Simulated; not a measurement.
# The vacancy V_Cd in CdS (F-43m) at charge 0, part 2 of 2

One charge state (0) of a vacancy in CdS (F-43m), run in a cell of 24 host atoms with 1 Cd taken out.

Plane-wave PAW DFT, r2SCAN; relaxation and single points of a defect supercell.

So far: The starting structure; Relaxing the atoms, r2SCAN.

### 2. Relaxing the atoms, r2SCAN (continued)

Level of this step: plane-wave PAW DFT, r2SCAN; relaxation of all atoms of a defect supercell; PAW set soft_1.

Step by step:

```csv
step,energy less that of the first step (eV),largest force component (eV/Å)
1,0.0000,0.6122
2,-0.2219,0.1387
3,-0.2393,0.0147
4,-0.2393,0.0147
```

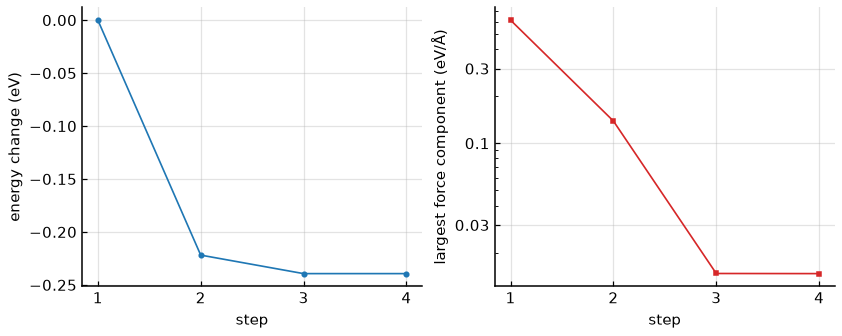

Energy and largest force along the relaxation.

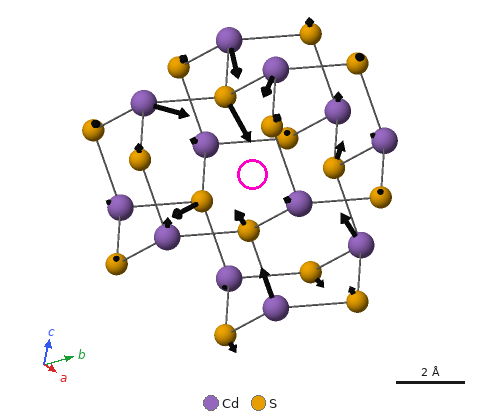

Displacements in the relaxation from the typed sites near the centre, exaggerated, the mean shift taken out; the longest in the cell stands for 0.08 Å. A ring marks the centre wherever it is empty.

The atoms that moved most (Å, from the sites as typed, ahead of the random displacement, the mean shift of all atoms taken out):

```csv
atom,dx,dy,dz,length
S6,-0.035,-0.035,0.058,0.076
S4,-0.042,-0.040,-0.042,0.071
Cd13,0.020,-0.038,0.051,0.067
Cd7,-0.037,0.018,0.049,0.064
Cd9,0.035,0.023,-0.040,0.057
Cd15,0.020,0.029,-0.036,0.051
Cd19,-0.038,-0.032,-0.007,0.050
S10,0.033,0.004,-0.008,0.034
```

Final coordinates:

```xyz
23
Lattice="0.0000 5.8787 5.8787 5.8787 0.0000 5.8787 8.8180 8.8180 0.0000" Properties=species:S:1:pos:R:3 pbc="T T T"
Cd    0.0112    0.0178   -0.0072
S     4.4017    4.4053    4.3907
Cd    2.9507    2.9536   -0.0067
S     7.3127    7.3197    4.3586
Cd    5.8997    5.9000   -0.0144
S    10.2587   10.2639    4.4577
Cd    2.9084    0.0296    2.9796
S     7.3491    4.4109    7.3565
Cd    5.9195    2.9735    2.8910
S    10.3271    7.3635    7.3318
Cd    8.8210    5.8885    2.9166
S    13.2424   10.3144    7.3437
Cd    0.0259    2.9129    2.9818
S     4.4063    7.3554    7.3581
Cd    2.9659    5.9185    2.8941
S     7.3668   10.3242    7.3200
Cd    5.8836    8.8329    2.9219
S    10.3078   13.2504    7.3437
Cd    2.9076    2.9183    5.8631
S     7.3623    7.3675   10.2683
Cd    5.8793    5.8858    5.8690
S    10.2975   10.3070   10.2794
S    13.2458   13.2503   10.2730
```

The largest force component ends at 0.0147 eV/Å, within the tolerance of 0.02 eV/Å. The energy fell by 0.24 eV, counted from the randomly displaced start.

The atoms nearest to the centre after the run:

```
atom  distance (Å)
  S6         2.487
 S16         2.540
 S10         2.550
  S4         2.612
 Cd9         4.094
Cd15         4.097
 Cd7         4.107
Cd13         4.108
Cd19         4.120
Cd11         4.148
Cd17         4.148
Cd21         4.151
 Cd5         4.157
```

### 3. Single point on the relaxed structure

This run also reports how far each state near the gap is spread, and the spin density at the nuclei.

q0_M2.point/input.yaml

```yaml
crystal:
  checkpoint: "../q0_M2.relax.run"
  host: checkpoint
basis:
  ecutwfc: 500
  xc_grid: 2
hamiltonian:
  xc: r2scan
  pseudopotentials: { kind: paw, paw: { folder: soft_1 } }
kpoints:
  mp_grid: { grid: [2, 2, 2], shift: [0.5, 0.5, 0.5] }
magnetization:
  spin_polarized: true
  initial_magnetization: 2
  spin_locking: { lock_magnetization: hard }
scf:
  occupations: { method: fixed }
  max_iter: 100
output:
  forces: true
  eigenvalues: true
  charged_corrections:
    epsilon: 6.49
    static_epsilon: 10.34
    defect_position: [0.5, 0.5, 0.666667]
  eigenstates: { localisation: true }
  populations: true
  efg: {}
  band_densities: [{ bands: [v1, v1] }, { bands: [c1, c1] }]
  write_density: true
  write_potential: true
  volumetric_format: npy
  elf: true
checkpoint:
  read: "../q0_M2.relax.run"
  write: "../q0_M2.point.run"
  compress: false
  write_wavefunctions: false
  write_every: 100000
```

Run with:

```console
> dft run input.yaml --threads 4 --pin off --max-ram 7536MiB --backend cpu --events-out ev --progress --plain --runs-dir out
```

Numbers of over 12 decimals in the logs are rounded to 6 here.

The log of the run:

```text
[...]
crystal.checkpoint: the structure is that of <dir>, a `relax` run, at its step 4: its result, under r2scan at a charge of 0 e; 23 atoms read, 0 with a starting moment; crystal.structure_sha256 for this input is
Cd: output.efg is read without spin–orbit coupling, which moves field gradients at and beside such atoms by some per cent and up to a factor of two; PAW files take it under magnetization.noncollinear and magnetization.spin_orbit
[...]
Crystal: 23 atoms, lattice volume = 609.484 Å³
Basis set: ecut = 500 eV, 15465 PW (Γ), exchange–correlation on 128×128×192 points (8 copies of the dense FFT grid, shifted against one another)
Bands: 177, of which v1, the nominal top of the filled ones, is band 146 counted from 1 (145 counted from 0)
Symmetry: 1 space group operations
[...]
k-points: 4 of 8 (time reversal used)
[...]
Stability of the state it starts from, as read at its close in the collinear treatment: not read, because the mixer in use, unlike msr1, does not test its closes by its own steps (another_mixer); its run was given moments
Starting moments: Σ|m| = 2 μB on 23 of 23 sites; this step starts from the density that it was given
[...]
SCF iter   1: F=—  HF=-101835.287255 eV  |F-HF|=—  |Δ(HF+E_count)|=         —  Δρ=2.49e-7 (↑2.16e-7 ↓2.49e-7)  dr2=1.29e-9  dr2_τ=8.94e-12  dr2_m=1.34e-11  M=2.000 μB ∫|m|=2.239 μB  β_m=1.20  ethr=1.41e-12  ⟨swp⟩=3.5  Hψ=3541  notcnv=0
[...]
SCF iter   2: F=-101835.287255 eV  HF=-101835.287255 eV  |F-HF|=1.16e-10  |Δ(HF+E_count)|=  1.75e-10  Δρ=1.64e-7 (↑1.64e-7 ↓1.62e-7)  dr2=6.23e-10  dr2_τ=4.65e-12  dr2_m=1.57e-12  M=2.000 μB ∫|m|=2.239 μB  ethr=1.00e-12  ⟨swp⟩=6.0  Hψ=6188  notcnv=0
SCF 1 converged in 2 iterations: F = -101835.287255 eV  dr2 = 6.23e-10
[...]
this state was not tested for a lower state beside it, because the mixer in use, unlike msr1, does not test its closes by its own steps (another_mixer; see scf.mixing.algorithm and scf.lower_state_search)
SCF converged after 2 iterations
Magnetization: 2.0000 μB (147.0000 up, 145.0000 down)
Absolute magnetization: 2.2413 μB (∫|ρ↑−ρ↓|, with the PAW one-centre terms)
[...]
Per-site moments (μB) at R_I (Å): [(0.00130227, 1.048732), (0.094515, 1.056555), (0.00194029, 1.051262), [... 20 left out ...]
Free energy (F): -101835.287255 eV
[...]
Internal energy: -101835.287255 eV  (E = F + TS)
E sigma→0 (E₀):  -101835.287255 eV
Fermi energy:    5.519776 (↑ 5.417248, ↓ 5.519776) eV
[...]
--- Forces (eV/Å), atoms counted from 1 ---
  atom   1  Cd    -0.00749033     0.00090127     0.00980493
  atom   2  S      0.00295129    -0.00221566    -0.00520794
  [... 1 atom left out ...]
  atom   4  S      0.00017706    -0.00531433    -0.00571902
  [... 1 atom left out ...]
  atom   6  S      0.00376748    -0.00578790     0.00165311
  atom   7  Cd    -0.01188917     0.00375204     0.00369717
  [... 1 atom left out ...]
  atom   9  Cd    -0.00859311    -0.00368694     0.01342594
  atom  10  S      0.00881072    -0.00632926    -0.00757710
  atom  11  Cd     0.01304214     0.00415140     0.00003878
  [... 1 atom left out ...]
  atom  13  Cd    -0.00413068    -0.01302450    -0.01381887
  [... 1 atom left out ...]
  atom  15  Cd    -0.00701800    -0.00389542     0.01339517
  atom  16  S     -0.00441925     0.00248597     0.00676309
  [... 2 atoms left out ...]
  atom  19  Cd     0.01204240    -0.00854954     0.00137251
  [... 4 atoms left out ...]
  max |Σ_I F_I| component: 1.75e-3 eV/Å
--- PAW observables at the nuclei: V_zz in 10²¹ V/m², potentials from the cell's mean, atoms counted from 1 ---
  [... 6 lines on atoms farther from the defect left out ...]
  atom   4  S  V_zz =    +3.998089   η = 0.1538   by run symmetry: allowed
            electrostatic potential = -1631.863714 V   contact ρ = 19870.631425 e/Å³   contact ρ_s (e/Å³): all electrons +0.621802, valence +0.536335
  [... 2 lines on atoms farther from the defect left out ...]
  atom   6  S  V_zz =    +3.653536   η = 0.0911   by run symmetry: allowed
[...]
atom   7  Cd V_zz =    -2.390686   η = 0.8729   by run symmetry: allowed
[...]
atom   9  Cd V_zz =    -2.187292   η = 0.7249   by run symmetry: allowed
[...]
atom  10  S  V_zz =    +4.481684   η = 0.2129   by run symmetry: allowed
[...]
atom  11  Cd V_zz =    -1.362961   η = 0.3608   by run symmetry: allowed
[...]
atom  13  Cd V_zz =    -2.547084   η = 0.8042   by run symmetry: allowed
[...]
atom  15  Cd V_zz =    -2.082210   η = 0.7254   by run symmetry: allowed
[...]
atom  16  S  V_zz =    +4.198193   η = 0.2145   by run symmetry: allowed
[...]
atom  19  Cd V_zz =    -2.630900   η = 0.9428   by run symmetry: allowed
[...]
--- Band table (eV; the first three rows and the last of 8) ---
[...]
[... further k-points left out ...]
--- Löwdin populations: 23 sites ---
  site symbol       q [e]    m [muB]
     0     Cd     18.7053     0.0003
     1      S      7.0526     0.1293
  [... 1 atom left out ...]
     3      S      6.8653     0.4756
  [... 1 atom left out ...]
     5      S      6.9096     0.3412
     6     Cd     18.7007    -0.0000
  [... 1 atom left out ...]
     8     Cd     18.7022    -0.0015
     9      S      6.8644     0.4605
    10     Cd     18.6945    -0.0020
  [... 1 atom left out ...]
    12     Cd     18.7009    -0.0000
  [... 1 atom left out ...]
    14     Cd     18.7018    -0.0015
    15      S      6.8682     0.4495
  [... 2 atoms left out ...]
    18     Cd     18.7012    -0.0008
  [... 4 atoms left out ...]
  spilling = 0.007068 (of n_electrons = 292.000000)
--- Band densities, each state counted as filled ---
  window                                       electrons  max residual (eV)  cut levels
  bands: [v1, v1]                    1.000000 + 1.000000             1.6e-5           0
  bands: [c1, c1]                    1.000000 + 1.000000             1.4e-5           0
```

The job ended after 29 s (4 threads of AMD EPYC 9B14 (Zen 4), shared host; peak memory 3 GiB; 1.8 min of CPU time).

From eigenstates.tsv, first k-point; energies on the run's zero. The participation number counts the atoms that a state is spread over, of 23; bands count from 0.

```csv
spin,band,energy (eV),occupation,participation,largest share on,share
down,139,4.814,1.00,15.8,S16,0.08
down,140,4.869,1.00,14.0,S23,0.14
down,141,4.975,1.00,13.9,S22,0.14
down,142,5.128,1.00,7.8,S6,0.30
down,143,5.317,1.00,12.1,S6,0.13
down,144,5.520,1.00,3.1,S4,0.53
down,145,5.686,0.00,8.8,S6,0.28
down,146,5.794,0.00,4.2,S10,0.35
down,147,8.087,0.00,22.4,Cd3,0.06
down,148,9.567,0.00,15.8,Cd21,0.13
down,149,9.607,0.00,18.8,Cd15,0.08
up,141,4.766,1.00,14.6,S10,0.12
up,142,4.774,1.00,9.6,S6,0.24
up,143,4.812,1.00,12.6,S4,0.18
up,144,5.017,1.00,15.8,S16,0.10
up,145,5.376,1.00,15.7,S12,0.10
up,146,5.417,1.00,16.6,S6,0.08
up,147,8.018,0.00,22.4,Cd3,0.06
up,148,9.527,0.00,16.1,Cd21,0.13
up,149,9.557,0.00,18.4,Cd15,0.09
up,150,9.562,0.00,19.5,Cd13,0.09
up,151,9.599,0.00,18.0,Cd19,0.10
```

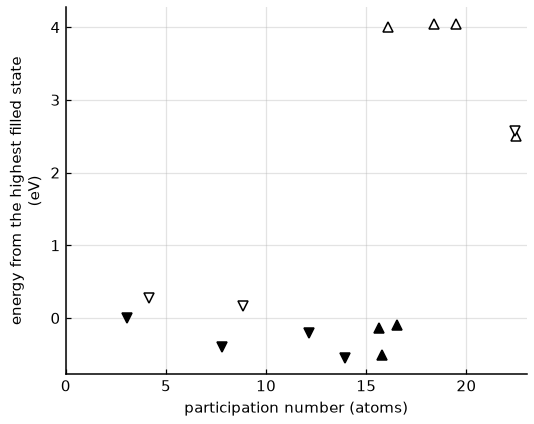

States next to the filling edge at the first k-point: energy against spread. Filled marks are occupied, open marks empty; triangles up and down are the spins.

Under r2SCAN at the first k-point of a 2×2×2 shifted mesh, the highest filled state is spin down, spread over 3 of 23 atoms, and the lowest empty one, 0.17 eV above it, is spin down, spread over 9 of 23 atoms.

Löwdin populations of the atoms near the centre, and their excess over far atoms of the same element, which can also hold differences between inequivalent host sites (the log counts sites from 0):

```csv
atom,distance from the centre (Å),electrons,excess
S6,2.49,6.910,-0.181
S16,2.54,6.868,-0.222
S10,2.55,6.864,-0.226
S4,2.61,6.865,-0.225
Cd9,4.09,18.702,0.000
Cd15,4.10,18.702,0.000
Cd7,4.11,18.701,-0.001
Cd13,4.11,18.701,-0.001
```

The largest moments in the atoms' spheres: S4 0.33, S10 0.32, S16 0.31, S6 0.24, S2 0.09, S8 0.04 μB.

Contact couplings A = (2/3) μ0 ge μB gN μN ρs / (2S h), for each element's most abundant magnetic isotope:

```csv
atom,isotope,distance from the centre (Å),contact spin density (e/Å³),A (MHz)
Cd17,111Cd,4.15,-1.61,113.3
Cd5,111Cd,4.16,-1.60,112.8
Cd11,111Cd,4.15,-1.59,112.1
Cd21,111Cd,4.15,-1.12,79.3
Cd15,111Cd,4.10,-0.940,66.3
Cd19,111Cd,4.12,-0.933,65.8
Cd9,111Cd,4.09,-0.928,65.5
Cd13,111Cd,4.11,-0.686,48.4
Cd7,111Cd,4.11,-0.684,48.3
Cd3,111Cd,5.86,-0.234,16.5
```

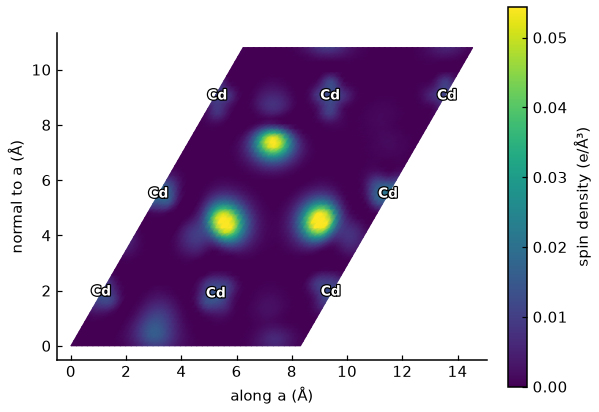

Spin density in the ac plane at fractional y = 0.500, through the centre, with atoms of Cd within 0.45 Å of it.

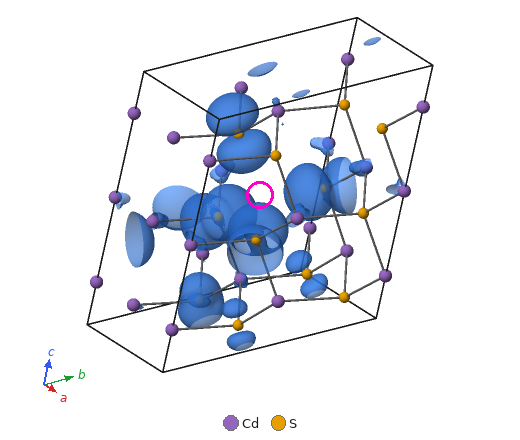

Surface of spin density = 0.013 e/Å³, which holds about 70 % of the integral of its size. A ring marks the centre wherever it is empty. Bonds to atoms that aren't drawn are left out.

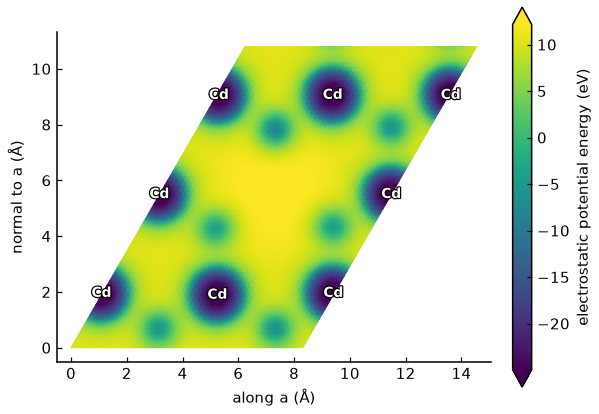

Electrostatic potential energy in the ac plane at fractional y = 0.500, through the centre, with atoms of Cd within 0.45 Å of it. With pseudopotentials it is smooth inside the atoms' cores, unlike the true potential.

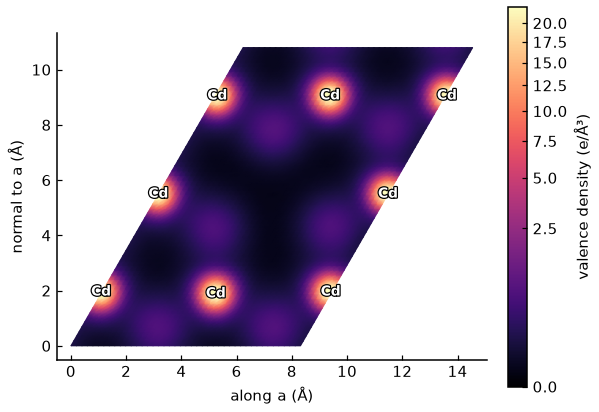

Valence density in the ac plane at fractional y = 0.500, through the centre, with atoms of Cd within 0.45 Å of it. It is the smooth field of the valence electrons, not physical close to the nuclei. The colour scale is stretched toward low values.

From the caveats of place-levels on the r2SCAN run of this state at a 2×2×2 shifted mesh, each cut to its opening words:

- charge 0 (2 μB): 3 of its atoms bear a moment where their sites in the host bear none, a quarter or more of an element's: the host was run without spin, so run it with spin
- charge 0 (2 μB): flagged: stability check not made

### 4. What came out

| Property | Result |
| --- | --- |
| charge | 0 |
| total moment | 2.00 μB, locked in the input |
| energy gained in the first finished relaxation of this state as set up | 0.24 eV, from the randomly displaced start |
| largest displacement from the ideal sites | 0.08 Å |
| atoms nearest to the centre | S 2.49, S 2.54, S 2.55, S 2.61, Cd 4.09, Cd 4.10, Cd 4.11, Cd 4.11, Cd 4.12, Cd 4.15, Cd 4.15, Cd 4.15 Å |
| highest filled state at the first k-point | spin down, spread over 3 of 23 atoms |
| lowest empty state at the first k-point | 0.17 eV above it, spin down, spread over 9 of 23 atoms |
| largest moment in an atom's sphere | 0.33 μB on S4; 2 others come within a tenth of that |
| largest contact hyperfine coupling | 113 MHz (111Cd, Cd17) |

In words: At charge 0 the cell relaxes by 0.24 eV from its start (a figure that depends in part on that start) in its first finished relaxation; after the last one (r2SCAN) atoms stand up to 0.08 Å from the ideal sites; at the first k-point the highest filled state is spread over 3 of 23 atoms and the lowest empty one lies 0.17 eV above it. place-levels (r2SCAN) holds charge 0 at 2 μB (lowest) and 0 μB (0.19 eV over the lowest), and puts (+1/0) at -0.22 eV (with band filling) and (0/−1) at 0.24 eV above the valence top, with a gap of 1.54 eV. The energy fell by 0.239 eV from the randomly displaced start; against the sites as typed, S6 ends farthest off, by 0.08 Å, once the mean shift is taken out. What this leaves open: the images are only 8.3 Å apart; r2SCAN makes the gap too small and tends to spread out bound carriers; spin–orbit coupling, which can matter with heavy atoms, is left out.

[Logs are printed without paths, hosts, clocks, repeated set-up lines and the standing remarks that a program may print on its own settings, such as how far it seeks lower states.]

[Hosts, paths, dates, database ids (printed as entryN), source tags and the programs' standing remarks are cut or masked in the printed files.]

[A defect's name tells the site on which it was built; relaxed atoms can leave that site.]

[For some hosts the program warned that the k-mesh of the response run may be too coarse for force constants and the static dielectric constant; such warnings are not shown here.]
